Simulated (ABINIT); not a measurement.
# What self-consistency adds to GW gaps

How far do iterated schemes move the gap beyond G0W0, and is the step the same for all crystals?

Gaps and energies not marked as measured are computed: ABINIT 10.8.3, plane waves, norm-conserving files.

## 1. Method

Loops that did not settle are left out of this table. Each loop was run until the gap settled to 0.01 to 0.02 eV. evGW0 updates the levels in G alone, evGW those in G and W, QSGW levels and orbitals. Where a scheme ran at other bands or cutoff, its change from its own G0W0 step is added to the G0W0 column.

One of the inputs, for PtSe2 (P-3m1):

```
acell 3*1.0 Angstrom
rprim 
  3.717306547987 0.000000000003 0.000000000000
  -1.858653273996 3.219281904210 0.000000000000
  0.000000000000 0.000000000000 5.820074020000
ntypat 2
znucl 78 34
natom 3
typat 1 2 2
xred 
  0.000000000000 0.000000000000 0.000000000000
  0.666666666667 0.333333333333 0.774611840000
  0.333333333333 0.666666666667 0.225388160000
pp_dirpath "pseudos"
pseudos "Pt.upf, Se.upf"
ecut 48
ngkpt 3 3 2
nshiftk 1
shiftk 0 0 0
kptopt 1
chksymbreak 0
istwfk *1
occopt 1
irdwfk 1
optdriver 4
nband 146
gwcalctyp 0
ecutsigx 48
symsigma 1
nkptgw 3
kptgw 
  0.0000000000 0.0000000000 0.0000000000
  0.3333333333 0.3333333333 0.0000000000
  0.3333333333 0.0000000000 0.5000000000
bdgw 
  31 35
  32 35
  32 35
ecuteps 5
irdscr 1
ppmodel 1
indata_prefix "in"
outdata_prefix "out"
tmpdata_prefix "tmp"
```

## 2. The crystals

```tsv
crystal	space group	atoms	Å³/atom	start	mesh	bands	screening cutoff (eV)
PtSe2 (P-3m1)	P-3m1	3	23.2	PBE	3×3×2	146	136.1
K2Se (Fm-3m)	Fm-3m	3	37.7	LDA	2×2×2	95	106.1
ZrSe2 (P-3m1)	P-3m1	3	25.2	PBE	3×3×2	227	163.3
Diamond (Fd-3m, 2 atoms a cell)	Fd-3m	2	5.7	LDA	6×6×6	33	130.6
BaF2 (Frankdicksonite)	Fm-3m	3	19.9	LDA	4×4×4	67	106.1
SnS2 (P-3m1)	P-3m1	3	22.6	PBE	3×3×2	194	163.3
AgBr (F-43m)	F-43m	2	30.4	LDA	4×4×4	69	106.1
```

## 3. Gaps on the mesh

In eV.

```tsv
crystal	start	G0W0	evGW0	evGW	QSGW
PtSe2 (P-3m1)	0.74	1.54	1.61	1.70	1.49
K2Se (Fm-3m)	1.90	3.10	3.28	3.65	3.71
ZrSe2 (P-3m1)	0.47	1.04	1.13	1.30	1.08
Diamond (Fd-3m, 2 atoms a cell)	4.16	5.52	5.68	5.94	5.94
BaF2 (Frankdicksonite)	6.43	9.64	10.18	11.11	10.98
SnS2 (P-3m1)	1.88	2.76	2.87	3.02	3.04
AgBr (F-43m)	0.79	2.06	2.29	2.87	3.00
```

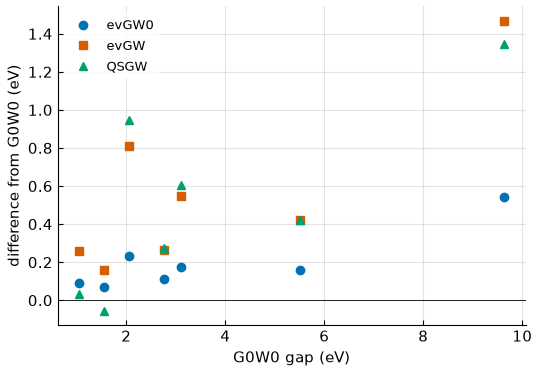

Each treatment against G0W0.

## 4. Differences

```tsv
treatment	crystals	mean change from G0W0 (eV)	least	most	mean change (% of the gap)
evGW0	7	+0.20	+0.07	+0.54	+6
evGW	7	+0.56	+0.16	+1.47	+18
QSGW	7	+0.51	−0.05	+1.34	+14
```

## 5. Summary of results

| Quantity | Value |
| --- | --- |
| crystals | 7 |
| nearest to G0W0 | evGW0, +0.20 eV on average |
| farthest from G0W0 | evGW, +0.56 eV on average |

**Reading.** Against G0W0 the mean changes are +0.20 eV (evGW0), +0.56 eV (evGW) and +0.51 eV (QSGW). Updating W usually weakens the screening, since the gap it sees is wider. Relative to its gap, AgBr (F-43m) responds most to QSGW: +0.94 eV on 2.06 eV. For evGW0 the change grows with the gap (correlation 0.88). For evGW the change grows with the gap (correlation 0.81). Vertex terms are left out. For PtSe2: with d states at the gap, one-shot GW leans hard on its start. For AgBr, BaF2, K2Se, PtSe2, SnS2 and ZrSe2: the many-body steps are scalar-relativistic: spin-orbit coupling is not in them. For PtSe2: the runs have no spin polarisation. For a closed low-spin shell that is the natural state; where a d or f shell is open it is a constraint, and the gap is then not the crystal's own. In the updated screening the q = 0 part is built from Kohn-Sham bands under a rigid shift, the other q from the quasiparticle levels.

Wall times in the study that this comes from, which may hold more runs than are used here (ABINIT), on shared hosts:

| run | level | formula | atoms | k-mesh | cutoff | bands | screening cutoff | frequencies | hardware | runs | wall time |
| --- | --- | --- | --- | --- | --- | --- | --- | --- | --- | --- | --- |
| SCF | LDA | AgBr; C; K2Se | 2 to 3 | 6×6×6 to 10×10×10 | 37 Ha to 48 Ha | – | – | – | 4 MPI ranks of Arm Neoverse V1 | 4 | 3.6 to 58 s each |
| bands | LDA | AgBr; C; K2Se | 2 to 3 | – | 37 Ha to 48 Ha | – | – | – | 4 MPI ranks of Arm Neoverse V1 | 4 | 3 s to 2 min each |
| states at fixed density | LDA | AgBr; C | 2 | 4×4×4 to 6×6×6 | 37 Ha to 39 Ha | 51 to 66 | – | – | 4 MPI ranks of Arm Neoverse V1 | 3 | 4.5 to 12 s each |
| screening | LDA | AgBr; C; K2Se | 2 to 3 | 2×2×2 to 6×6×6 | 37 Ha to 48 Ha | 46 to 95 | 3.2 Ha to 9.7 Ha | plasmon pole | 4 MPI ranks of Arm Neoverse V1 | 4 | 8.6 to 18 s each |
| G0W0 self-energy | LDA | AgBr; C; K2Se | 2 to 3 | 2×2×2 to 6×6×6 | 37 Ha to 48 Ha | 46 to 95 | 3.2 Ha to 9.7 Ha | plasmon pole | 4 MPI ranks of Arm Neoverse V1 | 4 | 3.6 to 8.7 s each |
| QSGW self-energy, one cycle | LDA | AgBr; C | 2 | 4×4×4 to 6×6×6 | 37 Ha to 39 Ha | 46 to 47 | 3.2 Ha to 9.7 Ha | plasmon pole | 4 MPI ranks of Arm Neoverse V1 | 13 | 1.8 to 2.4 min each |
| screening, one cycle | LDA | AgBr; C; K2Se | 2 to 3 | 2×2×2 to 6×6×6 | 37 Ha to 48 Ha | 46 to 95 | 3.2 Ha to 9.7 Ha | plasmon pole | 4 MPI ranks of Arm Neoverse V1 | 34 | 1.6 to 12 s each |
| SCF | LDA | AgBr; K2Se | 2 to 3 | 6×6×6 | 39 Ha to 48 Ha | – | – | – | 8 MPI ranks of Arm Neoverse V1 | 2 | 9 to 34 s each |
| bands | LDA | AgBr; K2Se | 2 to 3 | – | 39 Ha to 48 Ha | – | – | – | 8 MPI ranks of Arm Neoverse V1 | 2 | 12 to 77 s each |
| states at fixed density | LDA | AgBr; K2Se | 2 to 3 | 2×2×2 to 4×4×4 | 39 Ha to 48 Ha | 73 to 75 | – | – | 8 MPI ranks of Arm Neoverse V1 | 2 | 12 to 26 s each |
| screening | LDA | AgBr; K2Se | 2 to 3 | 2×2×2 to 4×4×4 | 39 Ha to 48 Ha | 67 to 69 | 3.2 Ha to 3.9 Ha | plasmon pole | 8 MPI ranks of Arm Neoverse V1 | 2 | 7.3 to 12 s each |
| G0W0 self-energy | LDA | AgBr; K2Se | 2 to 3 | 2×2×2 to 4×4×4 | 39 Ha to 48 Ha | 67 to 69 | 3.2 Ha to 3.9 Ha | plasmon pole | 8 MPI ranks of Arm Neoverse V1 | 2 | 3.6 to 5.1 s each |
| evGW0 self-energy, one cycle | LDA | AgBr | 2 | 4×4×4 | 39 Ha | 69 | 3.9 Ha | plasmon pole | 8 MPI ranks of Arm Neoverse V1 | 3 | 49 to 50 s each |
| screening, one cycle | LDA | AgBr; K2Se | 2 to 3 | 2×2×2 to 4×4×4 | 39 Ha to 48 Ha | 67 to 69 | 3.2 Ha to 3.9 Ha | plasmon pole | 8 MPI ranks of Arm Neoverse V1 | 18 | 4 to 11 s each |
| evGW self-energy, one cycle | LDA | AgBr | 2 | 4×4×4 | 39 Ha | 69 | 3.9 Ha | plasmon pole | 8 MPI ranks of Arm Neoverse V1 | 4 | 49 to 51 s each |
| SCF | PBE | SnS2 | 3 | 6×6×4 | 38 Ha | – | – | – | 4 MPI ranks of Intel Xeon Platinum 8488C (Sapphire Rapids) | 1 | 26 s |
| bands | PBE | SnS2 | 3 | – | 38 Ha | – | – | – | 4 MPI ranks of Intel Xeon Platinum 8488C (Sapphire Rapids) | 1 | 37 s |
| states at fixed density | PBE | SnS2 | 3 | 3×3×2 | 38 Ha | 139 | – | – | 4 MPI ranks of Intel Xeon Platinum 8488C (Sapphire Rapids) | 1 | 54 s |
| screening | PBE | SnS2 | 3 | 3×3×2 | 38 Ha | 127 | 5 Ha | plasmon pole | 4 MPI ranks of Intel Xeon Platinum 8488C (Sapphire Rapids) | 1 | 25 s |
| G0W0 self-energy | PBE | SnS2 | 3 | 3×3×2 | 38 Ha | 127 | 5 Ha | plasmon pole | 4 MPI ranks of Intel Xeon Platinum 8488C (Sapphire Rapids) | 1 | 10 s |
| QSGW self-energy, one cycle | PBE | SnS2 | 3 | 3×3×2 | 38 Ha | 127 | 5 Ha | plasmon pole | 4 MPI ranks of Intel Xeon Platinum 8488C (Sapphire Rapids) | 5 | 91 to 99 s each |
| screening, one cycle | PBE | SnS2 | 3 | 3×3×2 | 38 Ha | 127 | 5 Ha | plasmon pole | 4 MPI ranks of Intel Xeon Platinum 8488C (Sapphire Rapids) | 8 | 9.9 to 18 s each |
| SCF | PBE | SnS2 | 3 | 6×6×4 | 38 Ha | – | – | – | 8 MPI ranks of Intel Xeon Platinum 8259CL at 2.50GHz (Skylake/Cascade Lake) | 1 | 24 s |
| bands | PBE | SnS2 | 3 | – | 38 Ha | – | – | – | 8 MPI ranks of Intel Xeon Platinum 8259CL at 2.50GHz (Skylake/Cascade Lake) | 1 | 34 s |
| states at fixed density | PBE | SnS2 | 3 | 3×3×2 | 38 Ha | 202 | – | – | 8 MPI ranks of Intel Xeon Platinum 8259CL at 2.50GHz (Skylake/Cascade Lake) | 1 | 1.7 min |
| screening | PBE | SnS2 | 3 | 3×3×2 | 38 Ha | 194 | 6 Ha | plasmon pole | 8 MPI ranks of Intel Xeon Platinum 8259CL at 2.50GHz (Skylake/Cascade Lake) | 1 | 30 s |
| G0W0 self-energy | PBE | SnS2 | 3 | 3×3×2 | 38 Ha | 194 | 6 Ha | plasmon pole | 8 MPI ranks of Intel Xeon Platinum 8259CL at 2.50GHz (Skylake/Cascade Lake) | 1 | 15 s |
| evGW0 self-energy, one cycle | PBE | SnS2 | 3 | 3×3×2 | 38 Ha | 194 | 6 Ha | plasmon pole | 8 MPI ranks of Intel Xeon Platinum 8259CL at 2.50GHz (Skylake/Cascade Lake) | 4 | 81 to 91 s each |
| screening, one cycle | PBE | SnS2 | 3 | 3×3×2 | 38 Ha | 194 | 6 Ha | plasmon pole | 8 MPI ranks of Intel Xeon Platinum 8259CL at 2.50GHz (Skylake/Cascade Lake) | 4 | 12 to 23 s each |
| evGW self-energy, one cycle | PBE | SnS2 | 3 | 3×3×2 | 38 Ha | 194 | 6 Ha | plasmon pole | 8 MPI ranks of Intel Xeon Platinum 8259CL at 2.50GHz (Skylake/Cascade Lake) | 2 | 80 to 84 s each |
| SCF | LDA | BaF2; C | 2 to 3 | 6×6×6 to 10×10×10 | 36 Ha to 37 Ha | – | – | – | 4 MPI ranks of Arm Neoverse V2 | 3 | 3 to 9.7 s each |
| bands | LDA | BaF2; C | 2 to 3 | – | 36 Ha to 37 Ha | – | – | – | 4 MPI ranks of Arm Neoverse V2 | 3 | 2.4 to 13 s each |
| states at fixed density | LDA | BaF2; C | 2 to 3 | 4×4×4 to 6×6×6 | 36 Ha to 37 Ha | 30 to 73 | – | – | 4 MPI ranks of Arm Neoverse V2 | 3 | 3.8 to 13 s each |
| screening | LDA | BaF2; C | 2 to 3 | 4×4×4 to 6×6×6 | 36 Ha to 37 Ha | 22 to 67 | 3.2 Ha to 4 Ha | plasmon pole | 4 MPI ranks of Arm Neoverse V2 | 3 | 3 to 14 s each |
| G0W0 self-energy | LDA | BaF2; C | 2 to 3 | 4×4×4 to 6×6×6 | 36 Ha to 37 Ha | 22 to 67 | 3.2 Ha to 4 Ha | plasmon pole | 4 MPI ranks of Arm Neoverse V2 | 3 | 1.5 to 6.1 s each |
| QSGW self-energy, one cycle | LDA | BaF2; C | 2 to 3 | 4×4×4 to 6×6×6 | 36 Ha to 37 Ha | 22 to 46 | 3.2 Ha to 4 Ha | plasmon pole | 4 MPI ranks of Arm Neoverse V2 | 12 | 31 to 63 s each |
| screening, one cycle | LDA | BaF2; C | 2 to 3 | 4×4×4 to 6×6×6 | 36 Ha to 37 Ha | 22 to 67 | 3.2 Ha to 4 Ha | plasmon pole | 4 MPI ranks of Arm Neoverse V2 | 28 | 1.2 to 12 s each |
| evGW0 self-energy, one cycle | LDA | BaF2 | 3 | 4×4×4 | 36 Ha | 67 | 3.9 Ha | plasmon pole | 4 MPI ranks of Arm Neoverse V2 | 3 | 63 s each |
| evGW self-energy, one cycle | LDA | BaF2 | 3 | 4×4×4 | 36 Ha | 67 | 3.9 Ha | plasmon pole | 4 MPI ranks of Arm Neoverse V2 | 4 | 63 s each |
| evGW0 self-energy, one cycle | LDA | C; K2Se | 2 to 3 | 2×2×2 to 6×6×6 | 37 Ha to 48 Ha | 58 to 95 | 3.9 Ha to 9 Ha | plasmon pole | 4 MPI ranks of Arm Neoverse V1 | 6 | 18 s to 1.7 min each |
| evGW self-energy, one cycle | LDA | C; K2Se | 2 to 3 | 2×2×2 to 6×6×6 | 37 Ha to 48 Ha | 58 to 95 | 3.9 Ha to 9 Ha | plasmon pole | 4 MPI ranks of Arm Neoverse V1 | 6 | 18 s to 1.7 min each |
| SCF | LDA | C | 2 | 10×10×10 | 37 Ha | – | – | – | 4 MPI ranks of Intel Xeon Platinum 8488C (Sapphire Rapids) | 1 | 2.9 s |
| bands | LDA | C | 2 | – | 37 Ha | – | – | – | 4 MPI ranks of Intel Xeon Platinum 8488C (Sapphire Rapids) | 1 | 2.4 s |
| states at fixed density | LDA | C | 2 | 6×6×6 | 37 Ha | 41 | – | – | 4 MPI ranks of Intel Xeon Platinum 8488C (Sapphire Rapids) | 1 | 3.1 s |
| screening | LDA | C | 2 | 6×6×6 | 37 Ha | 33 | 4.8 Ha | plasmon pole | 4 MPI ranks of Intel Xeon Platinum 8488C (Sapphire Rapids) | 1 | 4.1 s |
| G0W0 self-energy | LDA | C | 2 | 6×6×6 | 37 Ha | 33 | 4.8 Ha | plasmon pole | 4 MPI ranks of Intel Xeon Platinum 8488C (Sapphire Rapids) | 1 | 2 s |
| evGW0 self-energy, one cycle | LDA | C | 2 | 6×6×6 | 37 Ha | 33 | 4.8 Ha | plasmon pole | 4 MPI ranks of Intel Xeon Platinum 8488C (Sapphire Rapids) | 3 | 19 s each |
| screening, one cycle | LDA | C | 2 | 6×6×6 | 37 Ha | 33 | 4.8 Ha | plasmon pole | 4 MPI ranks of Intel Xeon Platinum 8488C (Sapphire Rapids) | 6 | 1.5 to 4.1 s each |
| evGW self-energy, one cycle | LDA | C | 2 | 6×6×6 | 37 Ha | 33 | 4.8 Ha | plasmon pole | 4 MPI ranks of Intel Xeon Platinum 8488C (Sapphire Rapids) | 3 | 19 s each |
| SCF | PBE | ZrSe2; PtSe2 | 3 | 6×6×4 | 48 Ha | – | – | – | 4 MPI ranks of Arm Neoverse V1 | 2 | 86 s to 2 min each |
| bands | PBE | ZrSe2; PtSe2 | 3 | – | 48 Ha | – | – | – | 4 MPI ranks of Arm Neoverse V1 | 2 | 1.8 to 2.5 min each |
| states at fixed density | PBE | ZrSe2; PtSe2 | 3 | 3×3×2 | 48 Ha | 166 to 235 | – | – | 4 MPI ranks of Arm Neoverse V1 | 2 | 1.7 to 3.8 min each |
| screening | PBE | ZrSe2; PtSe2 | 3 | 3×3×2 | 48 Ha | 152 to 215 | 5 Ha to 6 Ha | plasmon pole | 4 MPI ranks of Arm Neoverse V1 | 2 | 60 s to 1.9 min each |
| G0W0 self-energy | PBE | ZrSe2; PtSe2 | 3 | 3×3×2 | 48 Ha | 152 to 215 | 5 Ha to 6 Ha | plasmon pole | 4 MPI ranks of Arm Neoverse V1 | 2 | 17 to 34 s each |
| QSGW self-energy, one cycle | PBE | ZrSe2 | 3 | 3×3×2 | 48 Ha | 152 | 5 Ha | plasmon pole | 4 MPI ranks of Arm Neoverse V1 | 6 | 3 to 3.3 min each |
| screening, one cycle | PBE | ZrSe2; PtSe2 | 3 | 3×3×2 | 48 Ha | 152 to 215 | 5 Ha to 6 Ha | plasmon pole | 4 MPI ranks of Arm Neoverse V1 | 14 | 28 to 62 s each |
| SCF | PBE | ZrSe2 | 3 | 6×6×4 | 48 Ha | – | – | – | 8 MPI ranks of Arm Neoverse N1 | 1 | 91 s |
| bands | PBE | ZrSe2 | 3 | – | 48 Ha | – | – | – | 8 MPI ranks of Arm Neoverse N1 | 1 | 1.9 min |
| states at fixed density | PBE | ZrSe2 | 3 | 3×3×2 | 48 Ha | 249 | – | – | 8 MPI ranks of Arm Neoverse N1 | 1 | 3.8 min |
| screening | PBE | ZrSe2 | 3 | 3×3×2 | 48 Ha | 227 | 6 Ha | plasmon pole | 8 MPI ranks of Arm Neoverse N1 | 1 | 2.9 min |
| G0W0 self-energy | PBE | ZrSe2 | 3 | 3×3×2 | 48 Ha | 227 | 6 Ha | plasmon pole | 8 MPI ranks of Arm Neoverse N1 | 1 | 38 s |
| evGW0 self-energy, one cycle | PBE | ZrSe2 | 3 | 3×3×2 | 48 Ha | 227 | 6 Ha | plasmon pole | 8 MPI ranks of Arm Neoverse N1 | 3 | 3.7 to 3.9 min each |
| screening, one cycle | PBE | ZrSe2 | 3 | 3×3×2 | 48 Ha | 227 | 6 Ha | plasmon pole | 8 MPI ranks of Arm Neoverse N1 | 6 | 43 s to 1.9 min each |
| evGW self-energy, one cycle | PBE | ZrSe2 | 3 | 3×3×2 | 48 Ha | 227 | 6 Ha | plasmon pole | 8 MPI ranks of Arm Neoverse N1 | 3 | 3.6 min each |
| QSGW self-energy, one cycle | LDA | K2Se | 3 | 2×2×2 | 48 Ha | 67 | 3.2 Ha | plasmon pole | 8 MPI ranks of Arm Neoverse V1 | 6 | 11 s each |
| states at fixed density | LDA | K2Se | 3 | 2×2×2 | 48 Ha | 103 | – | – | 3 MPI ranks of Arm Neoverse V1 | 1 | 46 s |
| evGW0 self-energy, one cycle | PBE | PtSe2 | 3 | 3×3×2 | 48 Ha | 215 | 6 Ha | plasmon pole | 4 MPI ranks of Arm Neoverse V1 | 4 | 3.6 to 3.7 min each |
| evGW self-energy, one cycle | PBE | PtSe2 | 3 | 3×3×2 | 48 Ha | 215 | 6 Ha | plasmon pole | 4 MPI ranks of Arm Neoverse V1 | 2 | 3.6 min each |
| SCF | PBE | PtSe2 | 3 | 6×6×4 | 48 Ha | – | – | – | 8 MPI ranks of AMD EPYC 9R45 (Zen 5) | 1 | 31 s |
| bands | PBE | PtSe2 | 3 | – | 48 Ha | – | – | – | 8 MPI ranks of AMD EPYC 9R45 (Zen 5) | 1 | 44 s |
| states at fixed density | PBE | PtSe2 | 3 | 3×3×2 | 48 Ha | 235 | – | – | 6 MPI ranks of AMD EPYC 9R45 (Zen 5) | 1 | 76 s |
| screening | PBE | PtSe2 | 3 | 3×3×2 | 48 Ha | 215 | 6 Ha | plasmon pole | 8 MPI ranks of AMD EPYC 9R45 (Zen 5) | 1 | 26 s |
| G0W0 self-energy | PBE | PtSe2 | 3 | 3×3×2 | 48 Ha | 215 | 6 Ha | plasmon pole | 8 MPI ranks of AMD EPYC 9R45 (Zen 5) | 1 | 13 s |
| evGW0 self-energy, one cycle | PBE | PtSe2 | 3 | 3×3×2 | 48 Ha | 215 | 6 Ha | plasmon pole | 8 MPI ranks of AMD EPYC 9R45 (Zen 5) | 4 | 61 to 72 s each |
| screening, one cycle | PBE | PtSe2 | 3 | 3×3×2 | 48 Ha | 215 | 6 Ha | plasmon pole | 8 MPI ranks of AMD EPYC 9R45 (Zen 5) | 4 | 11 to 12 s each |
| evGW self-energy, one cycle | PBE | PtSe2 | 3 | 3×3×2 | 48 Ha | 215 | 6 Ha | plasmon pole | 8 MPI ranks of AMD EPYC 9R45 (Zen 5) | 2 | 61 to 63 s each |
| SCF | PBE | PtSe2 | 3 | 6×6×4 | 48 Ha | – | – | – | 8 MPI ranks of Intel Xeon 6975P-C (Granite Rapids) | 1 | 36 s |
| bands | PBE | PtSe2 | 3 | – | 48 Ha | – | – | – | 8 MPI ranks of Intel Xeon 6975P-C (Granite Rapids) | 1 | 51 s |
| states at fixed density | PBE | PtSe2 | 3 | 3×3×2 | 48 Ha | 160 | – | – | 8 MPI ranks of Intel Xeon 6975P-C (Granite Rapids) | 1 | 37 s |
| screening | PBE | PtSe2 | 3 | 3×3×2 | 48 Ha | 146 | 5 Ha | plasmon pole | 8 MPI ranks of Intel Xeon 6975P-C (Granite Rapids) | 1 | 25 s |
| G0W0 self-energy | PBE | PtSe2 | 3 | 3×3×2 | 48 Ha | 146 | 5 Ha | plasmon pole | 8 MPI ranks of Intel Xeon 6975P-C (Granite Rapids) | 1 | 8 s |
| QSGW self-energy, one cycle | PBE | PtSe2 | 3 | 3×3×2 | 48 Ha | 146 | 5 Ha | plasmon pole | 8 MPI ranks of Intel Xeon 6975P-C (Granite Rapids) | 6 | 40 to 42 s each |
| screening, one cycle | PBE | PtSe2 | 3 | 3×3×2 | 48 Ha | 146 | 5 Ha | plasmon pole | 8 MPI ranks of Intel Xeon 6975P-C (Granite Rapids) | 10 | 12 to 15 s each |

Each time is that of one step. Some steps read the files of earlier runs, which need not all be listed here.

[Logs are printed without paths, hosts, clocks, repeated set-up lines and the standing remarks that a program may print on its own settings, such as how far it seeks lower states.]

[Left out beforehand: crystals with runaway screening, known faults of the files or negative or very small gaps, and measured values struck by readers.]

[Hosts, paths, dates, database ids (printed as entryN), source tags and the programs' standing remarks are cut or masked in the printed files.]
